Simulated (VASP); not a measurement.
# GaN in VASP: how settings move the PBE single point

Aim: see what changed inputs do to the PBE single point of GaN, database structure, under +6.0 % strain along z alone.

Code: VASP 6.6.1. PAW datasets, plane waves. (Simulation; spin polarisation is off.)

**1. The structure to begin with**

The cell comes from an earlier relaxation with r2SCAN in another program, then strained, with the atoms relaxed again.

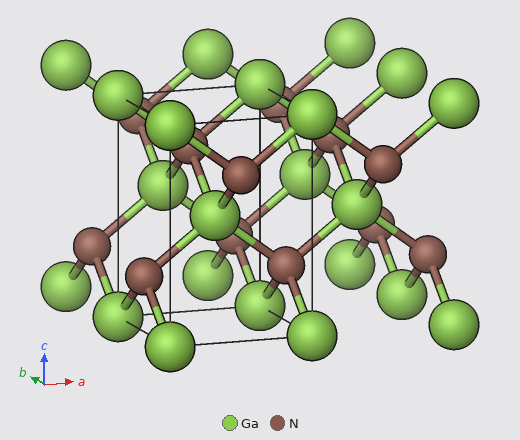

The cell seen slightly off an axis (gallium green, nitrogen brown). 2×2×1 conventional cells are drawn.

As a file:

```cif
data_structure
_symmetry_space_group_name_H-M 'P 1'
_symmetry_Int_Tables_number 1
_cell_length_a 3.2770
_cell_length_b 3.2770
_cell_length_c 3.1805
_cell_angle_alpha 60.969
_cell_angle_beta 60.969
_cell_angle_gamma 58.062
_cell_volume 24.11
loop_
_atom_site_label
_atom_site_type_symbol
_atom_site_fract_x
_atom_site_fract_y
_atom_site_fract_z
_atom_site_occupancy
Ga1 Ga 0.00000 0.00000 0.00000 1
N1 N 0.75000 0.75000 0.75000 1
```

**2. The reference run**

INCAR reads:

```
ENCUT = 520.000000
SIGMA = 0.020000
EDIFF = 1.00e-07
GGA = PE
PREC = Accurate
IBRION = -1
ISIF = 2
ISMEAR = -1
NBANDS = 16
NELM = 120
NSW = 0
LASPH = .TRUE.
LCHARG = .FALSE.
LWAVE = .FALSE.
LREAL = .FALSE.
```

KPOINTS reads:

```
KPOINTS created by Atomic Simulation Environment
0
Gamma
10 10 10
0 0 0
```

POSCAR reads:

```
Ga N
 1.0000000000000000
     0.0000000000000000    2.2489526240000002    2.3834399908999999
     2.2489526240000002    0.0000000000000000    2.3834399908999999
     2.2489526240000002    2.2489526240000002    0.0000000000000000
 Ga  N
   1   1
Cartesian
  0.0000000000000000  0.0000000000000000  0.0000000000000000
  3.3734289360000003  3.3734289360000003  3.5751599863500001
```

A file KPOINTS_OPT adds named points for the levels; it doesn't enter the self-consistent loop.

Potentials: the recommended PBE PAW datasets, 18 valence electrons.

On the command line:

```console
mpirun -np 1 vasp_std
```

The closing lines of the self-consistent loop in OSZICAR:

```text
DAV:  11    -0.121240504080E+02    0.82396E-04   -0.22202E-04  4768   0.246E-01    0.132E-02
DAV:  12    -0.121240546789E+02   -0.42709E-05   -0.25443E-05  3760   0.456E-02    0.312E-03
DAV:  13    -0.121240546215E+02    0.57396E-07   -0.49296E-07  4328   0.119E-02
   1 F= -.12124055E+02 E0= -.12124055E+02  d E =-.113333E-10
```

Run time: 22 s. Hardware: 1 MPI rank of Intel Xeon Platinum 8488C, shared host; peak memory 0.16 GiB.

It gives: energy (σ→0) -12.1241 eV, pressure -4.04 GPa, gap on the mesh 1.28 eV.

**3. Try 1**

INCAR reads:

```
ENCUT = 520.000000
SIGMA = 0.020000
EDIFF = 1.00e-07
PREC = Accurate
IBRION = -1
ISIF = 2
ISMEAR = -1
NBANDS = 16
NSW = 0
LASPH = .TRUE.
LCHARG = .FALSE.
LWAVE = .FALSE.
LREAL = .FALSE.
GGA = PS
NELM = 82
```

KPOINTS is that of step 2.

POSCAR is that of step 2.

On the command line:

```console
mpirun -np 1 vasp_std
```

Standard output, without the iteration lines:

```text
POSCAR found type information on POSCAR GaN
 POSCAR found :  2 types and       2 ions
 -----------------------------------------------------------------------------
|                                                                             |
|                                                                             |
|     You enforced a specific xc type in the INCAR file but a different       |
|     I HOPE YOU KNOW WHAT YOU ARE DOING!                                     |
|                                                                             |
 -----------------------------------------------------------------------------

 LDA part: xc-table for (Slater+PW92), standard interpolation
 POSCAR, INCAR and KPOINTS ok, starting setup
 FFT: planning ... GRIDC
 FFT: planning ... GRID_SOFT
 FFT: planning ... GRID
 WAVECAR not read
 entering main loop
```

OSZICAR:

```text
N       E                     dE             d eps       ncg     rms          rms(c)
DAV:   1     0.840350619942E+02    0.84035E+02   -0.92804E+03  3544   0.198E+03
DAV:   2    -0.845991538764E+01   -0.92495E+02   -0.86020E+02  3720   0.331E+02
DAV:   3    -0.147023139210E+02   -0.62424E+01   -0.62156E+01  3808   0.723E+01
DAV:   4    -0.147771736875E+02   -0.74860E-01   -0.74847E-01  4216   0.861E+00
DAV:   5    -0.147781485068E+02   -0.97482E-03   -0.97481E-03  3960   0.857E-01    0.700E+00
DAV:   6    -0.130908008126E+02    0.16873E+01   -0.42943E+00  4936   0.376E+01    0.267E+00
DAV:   7    -0.130749670496E+02    0.15834E-01   -0.24791E-01  3560   0.590E+00    0.169E+00
DAV:   8    -0.130592092207E+02    0.15758E-01   -0.64622E-02  3816   0.251E+00    0.791E-01
DAV:   9    -0.130552555169E+02    0.39537E-02   -0.10495E-02  4696   0.193E+00    0.242E-01
DAV:  10    -0.130554993351E+02   -0.24382E-03   -0.11102E-03  3688   0.363E-01    0.176E-01
DAV:  11    -0.130554529431E+02    0.46392E-04   -0.12226E-04  5032   0.216E-01    0.315E-02
DAV:  12    -0.130554536481E+02   -0.70505E-06   -0.12600E-05  3704   0.351E-02    0.173E-02
DAV:  13    -0.130554535601E+02    0.88034E-07   -0.75645E-07  4720   0.108E-02
   1 F= -.13055454E+02 E0= -.13055454E+02  d E =-.297338E-10
```

Parts of OUTCAR:

```text
k-points           NKPTS =    102   k-points in BZ     NKDIM =    102   number of bands    NBANDS=     16

   NELECT =      18.0000    total number of electrons

   dimension x,y,z NGX =    24 NGY =   24 NGZ =   24
   dimension x,y,z NGXF=    48 NGYF=   48 NGZF=   48

  energy-cutoff  :      520.00
  volume of cell :       24.11
      direct lattice vectors                 reciprocal lattice vectors
     0.000000000  2.248952624  2.383439991    -0.222325715  0.222325715  0.209780822
     2.248952624  0.000000000  2.383439991     0.222325715 -0.222325715  0.209780822
     2.248952624  2.248952624  0.000000000     0.222325715  0.222325715 -0.209780822

 k-points in reciprocal lattice and weights: KPOINTS created by Atomic Simulation Env
   0.00000000  0.00000000  0.00000000       0.001
   0.10000000 -0.00000000  0.00000000       0.008
   0.20000000 -0.00000000  0.00000000       0.008
   0.30000000 -0.00000000  0.00000000       0.008
   0.40000000  0.00000000  0.00000000       0.008
   0.50000000 -0.00000000  0.00000000       0.004
   0.10000000  0.10000000  0.00000000       0.002
   0.20000000  0.10000000  0.00000000       0.008
[... 94 more k-points ...]

 E-fermi :   5.0532

 k-point     1 :       0.0000    0.0000    0.0000
  band No.  band energies     occupation
      1     -10.8926      2.00000
      2      -8.8144      2.00000
      3      -8.7538      2.00000
      4      -8.7538      2.00000
      5      -8.5029      2.00000
      6      -8.5008      2.00000
      7       4.4017      2.00000
      8       4.6966      2.00000
      9       4.6966      2.00000
     10       5.9356      0.00000
     11      14.4497      0.00000
     12      14.4497      0.00000
     13      14.6045      0.00000
     14      21.3006      0.00000
     15      21.7629      0.00000
     16      22.5910      0.00000

 k-point     2 :       0.1000   -0.0000    0.0000
  band No.  band energies     occupation
      1     -10.7918      2.00000
      2      -8.7939      2.00000
      3      -8.7423      2.00000
      4      -8.7215      2.00000
      5      -8.5052      2.00000
      6      -8.4999      2.00000
      7       3.4487      2.00000
      8       4.3968      2.00000
      9       4.6088      2.00000
     10       6.8497      0.00000
     11      13.9234      0.00000
     12      14.6355      0.00000
     13      14.7284      0.00000
     14      20.6093      0.00000
     15      21.8737      0.00000
     16      22.2946      0.00000

 k-point     3 :       0.2000   -0.0000    0.0000
  band No.  band energies     occupation
      1     -10.5447      2.00000
      2      -8.7577      2.00000
      3      -8.7154      2.00000
      4      -8.5670      2.00000
      5      -8.5079      2.00000
      6      -8.4871      2.00000
      7       1.7095      2.00000
      8       4.1090      2.00000
      9       4.3935      2.00000
     10       7.9030      0.00000
     11      13.1140      0.00000
     12      14.8800      0.00000
     13      15.0091      0.00000
     14      19.9294      0.00000
     15      21.1947      0.00000
     16      21.3322      0.00000

[... the tables of k-points 4 to 102 left out ...]

  Total       -1.0717816     -1.0717816     -2.3303953      0.0000000     -0.0000000      0.0000000
  in kB      -71.2232944    -71.2232944   -154.8621753      0.0000000     -0.0000000      0.0000000
  external PRESSURE =     -99.1029214 kB  Pullay stress =       0.0000000 kB

 POSITION                                       TOTAL-FORCE (eV/Angst)
 -----------------------------------------------------------------------------------
      0.00000      0.00000      0.00000         0.000000      0.000000      0.000000
      3.37343      3.37343      3.57516         0.000000      0.000000      0.000000
 -----------------------------------------------------------------------------------
    total drift:                                0.000000      0.000000     -0.000000

  FREE ENERGIE OF THE ION-ELECTRON SYSTEM (eV)
  ---------------------------------------------------
  free  energy   TOTEN  =       -13.0554535601 eV

  energy  without entropy=      -13.0554535601  energy(sigma->0) =      -13.05545356
```

Wall time 21 s (1 MPI rank of Intel Xeon Platinum 8488C, shared host); peak memory 0.16 GiB.

Changed: GGA = PS, NELM = 82. The run ends normally. Its total energy is on another scale than the reference's; the pressure goes from -4.0 to -9.9 GPa, the gap on the mesh goes from 1.28 to 1.24 eV. The functional is now PBEsol, on datasets made with PBE.

**4. Try 2**

INCAR, as its differences from that of step 2:

```diff
@@ -8,4 +8,2 @@
 ISMEAR = -1
-NBANDS = 16
-NELM = 120
 NSW = 0
@@ -15 +13,4 @@
 LREAL = .FALSE.
+NBANDS = 49
+IVDW = 12
+NELM = 63
```

KPOINTS is that of step 2.

POSCAR is that of step 2.

On the command line:

```console
mpirun -np 1 vasp_std
```

Standard output, without the iteration lines:

```text
POSCAR found type information on POSCAR GaN
 POSCAR found :  2 types and       2 ions
 LDA part: xc-table for (Slater+PW92), standard interpolation
 POSCAR, INCAR and KPOINTS ok, starting setup
 FFT: planning ... GRIDC
 FFT: planning ... GRID_SOFT
 FFT: planning ... GRID
 WAVECAR not read
 entering main loop
```

OSZICAR:

```text
N       E                     dE             d eps       ncg     rms          rms(c)
DAV:   1     0.148626010129E+03    0.14863E+03   -0.54198E+03 14274   0.642E+02
DAV:   2    -0.463560272060E+00   -0.14909E+03   -0.12750E+03 10302   0.211E+02
DAV:   3    -0.138761449493E+02   -0.13413E+02   -0.13197E+02 12047   0.432E+01
DAV:   4    -0.140456713651E+02   -0.16953E+00   -0.16944E+00 11639   0.478E+00
DAV:   5    -0.140461064537E+02   -0.43509E-03   -0.43507E-03 11582   0.233E-01    0.754E+00
DAV:   6    -0.121596554517E+02    0.18865E+01   -0.24393E+00 14791   0.125E+01    0.286E+00
DAV:   7    -0.121320224926E+02    0.27633E-01   -0.39197E-02 11654   0.181E+00    0.164E+00
DAV:   8    -0.121240650241E+02    0.79575E-02   -0.29098E-02 11640   0.658E-01    0.437E-01
DAV:   9    -0.121237826723E+02    0.28235E-03   -0.48269E-04 11534   0.228E-01    0.210E-01
DAV:  10    -0.121240567175E+02   -0.27405E-03   -0.11920E-04 11655   0.583E-02    0.205E-02
DAV:  11    -0.121240525092E+02    0.42083E-05   -0.11876E-05 11646   0.171E-02    0.713E-03
DAV:  12    -0.121240548204E+02   -0.23112E-05   -0.14357E-06 11758   0.493E-03    0.664E-03
DAV:  13    -0.121240546412E+02    0.17927E-06   -0.50442E-08 12118   0.120E-03    0.113E-03
DAV:  14    -0.121240545870E+02    0.54152E-07   -0.55036E-09  7660   0.299E-04
   1 F= -.12605501E+02 E0= -.12605501E+02  d E =-.176422E-11
```

Parts of OUTCAR:

```text
k-points           NKPTS =    102   k-points in BZ     NKDIM =    102   number of bands    NBANDS=     49

   NELECT =      18.0000    total number of electrons

   dimension x,y,z NGX =    24 NGY =   24 NGZ =   24
   dimension x,y,z NGXF=    48 NGYF=   48 NGZF=   48

  energy-cutoff  :      520.00
  volume of cell :       24.11
      direct lattice vectors                 reciprocal lattice vectors
     0.000000000  2.248952624  2.383439991    -0.222325715  0.222325715  0.209780822
     2.248952624  0.000000000  2.383439991     0.222325715 -0.222325715  0.209780822
     2.248952624  2.248952624  0.000000000     0.222325715  0.222325715 -0.209780822

 k-points in reciprocal lattice and weights: KPOINTS created by Atomic Simulation Env
   0.00000000  0.00000000  0.00000000       0.001
   0.10000000 -0.00000000  0.00000000       0.008
   0.20000000 -0.00000000  0.00000000       0.008
   0.30000000 -0.00000000  0.00000000       0.008
   0.40000000  0.00000000  0.00000000       0.008
   0.50000000 -0.00000000  0.00000000       0.004
   0.10000000  0.10000000  0.00000000       0.002
   0.20000000  0.10000000  0.00000000       0.008
[... 94 more k-points ...]

 E-fermi :   5.2452

 k-point     1 :       0.0000    0.0000    0.0000
  band No.  band energies     occupation
      1     -10.7652      2.00000
      2      -8.7252      2.00000
      3      -8.6645      2.00000
      4      -8.6645      2.00000
      5      -8.4193      2.00000
      6      -8.4154      2.00000
      7       4.5378      2.00000
      8       4.8292      2.00000
      9       4.8292      2.00000
     10       6.1064      0.00000
     11      14.6753      0.00000
     12      14.6753      0.00000
     13      14.8358      0.00000
     14      21.6432      0.00000
     15      22.0633      0.00000
     16      22.8306      0.00000
     17      23.8419      0.00000
     18      23.8420      0.00000
     19      25.1669      0.00000
     20      27.2981      0.00000
     21      35.2326      0.00000
     22      37.0373      0.00000
     23      37.0373      0.00000
     24      47.8503      0.00000
     25      49.3749      0.00000
     26      49.3749      0.00000
     27      49.9694      0.00000
     28      49.9694      0.00000
     29      50.9134      0.00000
     30      52.4723      0.00000
     31      53.0022      0.00000
     32      57.0279      0.00000
     33      59.3179      0.00000
     34      62.1856      0.00000
     35      62.1857      0.00000
     36      64.2634      0.00000
     37      66.5690      0.00000
     38      66.5690      0.00000
     39      68.0951      0.00000
     40      68.9525      0.00000
     41      69.4410      0.00000
     42      69.4410      0.00000
     43      71.0173      0.00000
     44      72.1421      0.00000
     45      72.1421      0.00000
     46      73.3451      0.00000
     47      73.3680      0.00000
     48      74.4556      0.00000
     49      75.3183      0.00000

[... the tables of k-points 2 to 102 left out ...]

  Total      -0.69963    -0.69963    -1.92683     0.00000    -0.00000     0.00000
  in kB     -46.49296   -46.49296  -128.04399     0.00000    -0.00000     0.00000
  external pressure =      -73.68 kB  Pullay stress =        0.00 kB

 POSITION                                       TOTAL-FORCE (eV/Angst)
 -----------------------------------------------------------------------------------
      0.00000      0.00000      0.00000        -0.000000     -0.000000     -0.000000
      3.37343      3.37343      3.57516         0.000000      0.000000      0.000000
 -----------------------------------------------------------------------------------
    total drift:                               -0.000001     -0.000001     -0.000002

  FREE ENERGIE OF THE ION-ELECTRON SYSTEM (eV)
  ---------------------------------------------------
  free  energy   TOTEN  =       -12.6055007656 eV

  energy  without entropy=      -12.6055007656  energy(sigma->0) =      -12.60550077
```

It took 70 s on 1 MPI rank of Intel Xeon Platinum 8488C, shared host; peak memory 0.2 GiB.

Changed: NBANDS = 49, IVDW = 12, NELM = 63. The run ends normally. Its total energy is on another scale than the reference's; the pressure goes from -4.0 to -7.4 GPa. The dispersion term adds attraction between the atoms and leaves the bands as they are.

(Continued in part 2 of 2.)
